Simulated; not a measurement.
# CH₅BZn: a spread of methods and bases, part 2 of 2

Gaussian basis; the settings change from run to run. Earlier steps stand in the parts before.

**7. rPW86-PBE/cc-pVTZ**

Set apart from the defaults: high accuracy.

Contents of in.yaml:

```yaml
crystal:
  periodic: [false, false, false]
  atoms:
    - {symbol: C, position_ang: [-0.319134, 0.915950, -0.700914]}
    - {symbol: B, position_ang: [0.300173, 0.173148, 0.518148]}
    - {symbol: Zn, position_ang: [0.163252, -1.875861, 0.893480]}
    - {symbol: H, position_ang: [-1.124372, 0.414131, -1.238833]}
    - {symbol: H, position_ang: [-0.589029, 1.958953, -0.510260]}
    - {symbol: H, position_ang: [0.536317, 0.967085, -1.401224]}
    - {symbol: H, position_ang: [0.969171, 0.854188, 1.254414]}
    - {symbol: H, position_ang: [0.063633, -3.407584, 1.185189]}
basis:
  gaussian: {orbitals: cc-pVTZ}
hamiltonian: {xc: {name: rPW86-PBE}}
accuracy: high
output: {forces: true}
```

The run is started by

```sh
$ dft run in.yaml --threads 2 --pin off --events-out ev --progress --plain --max-ram 4352MiB
```

The log of the run:

```text
Functional definition: rPW86-PBE
  name "rPW86-PBE"
  cite "Murray, Lee & Langreth, J. Chem. Theory Comput. 5, 2754 (2009) doi:10.1021/ct900365q"
  cite "Perdew, Burke & Ernzerhof, Phys. Rev. Lett. 77, 3865 (1996) doi:10.1103/PhysRevLett.77.3865"
  parent pbe
  exchange = rpw86_x
  correlation = pbe_c
3375 factors; integrals over basis functions are off by at most 4.1e-9 eV
mean field evaluation 1: about -50226.9948 eV, gradient 9.6e1 eV
mean field evaluation 2: about -50149.1299 eV, gradient 2.2e2 eV
mean field evaluation 4: about -50240.9003 eV, gradient 1.2e1 eV
mean field evaluation 8: about -50241.3945 eV, gradient 3.5e-1 eV
mean field evaluation 16: about -50241.3946 eV, gradient 4.5e-5 eV
mean field -50241.39463163 eV, -1846.3371978722 hartree, gradient 2.8e-8 eV, S^2 0.000000; 0 other end points of the search recorded, 0 dependent functions left out
the calculation of the forces begins
reference -50241.39464613 eV, -1846.3371984048 hartree; 23, 23 occupied and 175, 175 virtual orbitals, 3375 factors
Total energy: -50241.39464613 eV, -1846.3371984048 hartree
Atom 0 at    -0.319134     0.915950    -0.700914 Å, force    -0.027466    -0.039413     0.022030 eV/Å
Atom 1 at     0.300173     0.173148     0.518148 Å, force     0.073023     0.021274     0.113403 eV/Å
Atom 2 at     0.163252    -1.875861     0.893480 Å, force     0.002765     0.006917     0.004401 eV/Å
Atom 3 at    -1.124372     0.414131    -1.238833 Å, force    -0.075550    -0.034984    -0.063780 eV/Å
Atom 4 at    -0.589029     1.958953    -0.510260 Å, force    -0.024645     0.101403     0.007908 eV/Å
Atom 5 at     0.536317     0.967085    -1.401224 Å, force     0.070059     0.019141    -0.083129 eV/Å
Atom 6 at     0.969171     0.854188     1.254414 Å, force    -0.017180    -0.050789    -0.005889 eV/Å
Atom 7 at     0.063633    -3.407584     1.185189 Å, force    -0.001007    -0.023550     0.005056 eV/Å
Dipole moment:    -0.024695     0.248765    -0.154234 e Å
```

It took 32 s on 2 threads of Arm Neoverse V1, shared host; peak memory 1 GiB.

Largest force 0.137 eV/Å, dipole 1.41 D.

**8. HSE06/def2-mTZVPP**

Set apart from the defaults: finite nuclei, D3(BJ) with three-body dispersion, the search for lower states set to light.

Changes to in.yaml since step 7:

```diff
@@ -12,5 +12,5 @@
 basis:
-  gaussian: {orbitals: cc-pVTZ}
-hamiltonian: {xc: {name: rPW86-PBE}}
-accuracy: high
+  gaussian: {orbitals: def2-mTZVPP, nuclear_model: gaussian}
+hamiltonian: {xc: {name: HSE06}, dispersion: d3bjatm}
+scf: {lower_state_search: light}
 output: {forces: true}
```

Launched as before.

The log of the run:

```text
Functional definition: HSE06
  name "HSE06"
  cite "Heyd, Scuseria & Ernzerhof, J. Chem. Phys. 118, 8207 (2003) doi:10.1063/1.1564060"
  cite "Krukau, Vydrov, Izmaylov & Scuseria, J. Chem. Phys. 125, 224106 (2006) doi:10.1063/1.2404663"
  cite "Heyd & Scuseria, J. Chem. Phys. 120, 7274 (2004) doi:10.1063/1.1668634"
  cite "Ernzerhof & Perdew, J. Chem. Phys. 109, 3313 (1998) doi:10.1063/1.476928"
  cite "Perdew, Burke & Ernzerhof, Phys. Rev. Lett. 77, 3865 (1996) doi:10.1103/PhysRevLett.77.3865"
  parent pbe
  parameter a = 0.25
  parameter omega = 0.11/bohr
  # The whole range is PBE's own exchange, as in plane waves. The composition of these papers is wPBEh.
  exchange = pbe_x - a*pbe_x_sr(omega) + a*exact_x_sr(omega)
  correlation = pbe_c
955 factors; integrals over basis functions are off by at most 1.3e-3 eV
74 factors; integrals over basis functions are off by at most 5.3e-7 eV
mean field evaluation 1: about -50197.2905 eV, gradient 5.8e1 eV
mean field evaluation 2: about -50191.1431 eV, gradient 8.8e1 eV
mean field evaluation 4: about -50203.9150 eV, gradient 4.9e0 eV
mean field evaluation 8: about -50204.1169 eV, gradient 1.6e-1 eV
mean field evaluation 16: about -50204.1169 eV, gradient 3.4e-5 eV
mean field -50204.11691519 eV, -1844.9672670605 hartree, gradient 3.4e-5 eV, S^2 0.000000; 0 other end points of the search recorded, 0 dependent functions left out
the calculation of the forces begins
reference -50204.11696100 eV, -1844.9672687442 hartree; 23, 23 occupied and 73, 73 virtual orbitals, 955 factors
Total energy: -50204.19768125 eV, -1844.9702351587 hartree
Atom 0 at    -0.319134     0.915950    -0.700914 Å, force     0.025107    -0.005819     0.010457 eV/Å
Atom 1 at     0.300173     0.173148     0.518148 Å, force     0.017344     0.002841     0.042354 eV/Å
Atom 2 at     0.163252    -1.875861     0.893480 Å, force    -0.013791    -0.045113    -0.004512 eV/Å
Atom 3 at    -1.124372     0.414131    -1.238833 Å, force    -0.021885    -0.006381    -0.014503 eV/Å
Atom 4 at    -0.589029     1.958953    -0.510260 Å, force    -0.012413     0.024279    -0.005677 eV/Å
Atom 5 at     0.536317     0.967085    -1.401224 Å, force     0.003668     0.005914    -0.019568 eV/Å
Atom 6 at     0.969171     0.854188     1.254414 Å, force    -0.002903     0.011064    -0.008553 eV/Å
Atom 7 at     0.063633    -3.407584     1.185189 Å, force     0.004872     0.013216     0.000001 eV/Å
Dipole moment:    -0.015978     0.176534    -0.132049 e Å
```

Run time: 2.3 s. Hardware: 2 threads of Arm Neoverse V1, shared host.

Largest force 0.047 eV/Å, dipole 1.06 D.

**9. SPW92/6-31G***

This run has charge +1, multiplicity 2.

Changes to in.yaml since step 8:

```diff
@@ -12,5 +12,6 @@
 basis:
-  gaussian: {orbitals: def2-mTZVPP, nuclear_model: gaussian}
-hamiltonian: {xc: {name: HSE06}, dispersion: d3bjatm}
-scf: {lower_state_search: light}
+  gaussian: {orbitals: "6-31G*"}
+total_charge: 1
+magnetization: {spin_polarized: true, initial_magnetization: 1}
+hamiltonian: {xc: {name: SPW92}}
 output: {forces: true}
```

Same command.

The log of the run:

```text
Functional definition: SPW92
  name "SPW92"
  cite "Dirac, Proc. Camb. Phil. Soc. 26, 376 (1930) doi:10.1017/S0305004100016108"
  cite "Slater, Phys. Rev. 81, 385 (1951) doi:10.1103/PhysRev.81.385"
  cite "Perdew & Wang, Phys. Rev. B 45, 13244 (1992) doi:10.1103/PhysRevB.45.13244"
  exchange = slater_x
  correlation = pw_c
918 factors; their error is unknown
mean field evaluation 1: about -50051.4838 eV, gradient 1.2e2 eV
mean field evaluation 2: about -49721.5989 eV, gradient 2.1e2 eV
mean field evaluation 4: about -50003.6236 eV, gradient 1.1e2 eV
mean field evaluation 8: about -50097.4616 eV, gradient 1.6e0 eV
mean field evaluation 16: about -50097.4498 eV, gradient 1.1e-2 eV
mean field -50097.44981874 eV, -1841.0473235675 hartree, gradient 4.9e-5 eV, S^2 0.753111; 0 other end points of the search recorded, 0 dependent functions left out
the calculation of the forces begins
reference -50097.44985589 eV, -1841.0473249329 hartree; 23, 22 occupied and 53, 54 virtual orbitals, 918 factors
Total energy: -50097.44985589 eV, -1841.0473249329 hartree
Atom 0 at    -0.319134     0.915950    -0.700914 Å, force     0.410647    -1.964917     1.042189 eV/Å
Atom 1 at     0.300173     0.173148     0.518148 Å, force    -0.687307     1.928659    -1.573982 eV/Å
Atom 2 at     0.163252    -1.875861     0.893480 Å, force     0.114966     0.282079     0.095740 eV/Å
Atom 3 at    -1.124372     0.414131    -1.238833 Å, force    -0.453346    -0.060552    -0.444485 eV/Å
Atom 4 at    -0.589029     1.958953    -0.510260 Å, force    -0.185714     0.488480     0.470816 eV/Å
Atom 5 at     0.536317     0.967085    -1.401224 Å, force     0.417280    -0.075394    -0.302085 eV/Å
Atom 6 at     0.969171     0.854188     1.254414 Å, force     0.397242    -0.744528     0.768763 eV/Å
Atom 7 at     0.063633    -3.407584     1.185189 Å, force    -0.013769     0.146172    -0.056955 eV/Å
Dipole moment:     0.016738     0.338438    -0.154333 e Å
```

Run time: 1.1 s. Hardware: 2 threads of Arm Neoverse V1, shared host.

Largest force 2.583 eV/Å, ⟨S²⟩ 0.753.

**10. SPW92/cc-pVTZ**

Changes to in.yaml since step 9:

```diff
@@ -12,5 +12,3 @@
 basis:
-  gaussian: {orbitals: "6-31G*"}
-total_charge: 1
-magnetization: {spin_polarized: true, initial_magnetization: 1}
+  gaussian: {orbitals: cc-pVTZ}
 hamiltonian: {xc: {name: SPW92}}
```

The command is unchanged.

The log of the run:

```text
Functional definition: SPW92
  name "SPW92"
  cite "Dirac, Proc. Camb. Phil. Soc. 26, 376 (1930) doi:10.1017/S0305004100016108"
  cite "Slater, Phys. Rev. 81, 385 (1951) doi:10.1103/PhysRev.81.385"
  cite "Perdew & Wang, Phys. Rev. B 45, 13244 (1992) doi:10.1103/PhysRevB.45.13244"
  exchange = slater_x
  correlation = pw_c
1186 factors; their error is unknown
mean field evaluation 1: about -50103.8476 eV, gradient 9.3e1 eV
mean field evaluation 2: about -50028.8142 eV, gradient 2.1e2 eV
mean field evaluation 4: about -50117.2568 eV, gradient 1.2e1 eV
mean field evaluation 8: about -50117.6612 eV, gradient 1.3e-1 eV
mean field evaluation 16: about -50117.6291 eV, gradient 6.6e-4 eV
mean field -50117.62907521 eV, -1841.7888975650 hartree, gradient 6.6e-6 eV, S^2 0.000000; 0 other end points of the search recorded, 0 dependent functions left out
the calculation of the forces begins
reference -50117.62911957 eV, -1841.7888991951 hartree; 23, 23 occupied and 175, 175 virtual orbitals, 1186 factors
Total energy: -50117.62911957 eV, -1841.7888991951 hartree
Atom 0 at    -0.319134     0.915950    -0.700914 Å, force     0.094700    -0.373118     0.561557 eV/Å
Atom 1 at     0.300173     0.173148     0.518148 Å, force    -0.233502    -0.279262    -0.333119 eV/Å
Atom 2 at     0.163252    -1.875861     0.893480 Å, force     0.008120     0.230859    -0.053505 eV/Å
Atom 3 at    -1.124372     0.414131    -1.238833 Å, force    -0.185006    -0.147894    -0.157228 eV/Å
Atom 4 at    -0.589029     1.958953    -0.510260 Å, force    -0.016190     0.277602     0.049617 eV/Å
Atom 5 at     0.536317     0.967085    -1.401224 Å, force     0.218924     0.017815    -0.147966 eV/Å
Atom 6 at     0.969171     0.854188     1.254414 Å, force     0.097904     0.070802     0.116877 eV/Å
Atom 7 at     0.063633    -3.407584     1.185189 Å, force     0.015050     0.203197    -0.036233 eV/Å
Dipole moment:    -0.024938     0.251987    -0.168806 e Å
```

It took 2.1 s on 2 threads of Arm Neoverse V1, shared host.

Largest force 0.681 eV/Å, dipole 1.46 D.

**11. All runs side by side**

```csv
level,charge,multiplicity,geometry,functions,energy (eV),time
revPBE0/pcseg-2,0,1,scaled,186,-50209.227,3.8 s
B97/cc-pVDZ,0,1,relaxed,96,-50211.534,7.5 s
CAM-B3LYP/def2-SVPD,0,1,shaken,114,-50204.079,2.1 s
r2SCAN50/6-31G,0,1,relaxed,57,-50200.109,1.9 s
B97M-V/def2-mTZVPP,0,1,scaled,96,-50203.335,6.5 s
rPW86-PBE/cc-pVTZ,0,1,relaxed,198,-50241.395,32 s
HSE06/def2-mTZVPP,0,1,relaxed,96,-50204.198,2.3 s
SPW92/6-31G*,1,2,relaxed,76,-50097.450,1.1 s
SPW92/cc-pVTZ,0,1,relaxed,198,-50117.629,2.1 s
```

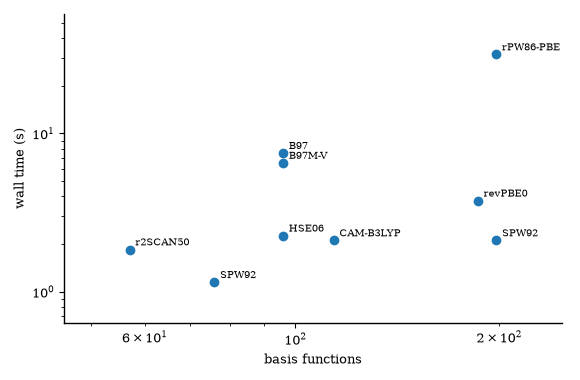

Wall time against the number of basis functions (shared host).

**12. Summary of results**

What follows sums up all 2 parts.

| quantity | value |
| --- | --- |
| runs | 9 |
| quickest | SPW92/6-31G*, 1.1 s |
| slowest | rPW86-PBE/cc-pVTZ, 32 s |
| spread of total energies, same state and geometry | 123.8 eV |
| dipole, same state and geometry | 1.06 to 1.46 D |

What this shows: rPW86-PBE/cc-pVTZ took 27 times as long as SPW92/6-31G*. The jobs differ in tasks and options as well as level. The totals spread over 124 eV; they can't be compared across methods or bases. At the PBE0-D4/def2-TZVP geometry and in the same state, runs without warnings or point charges leave forces up to 0.68 eV/Å (SPW92/cc-pVTZ), against 3.6 eV/Å where the atoms were moved. At that geometry and state the dipole changes by 38 % between the lowest and highest value.
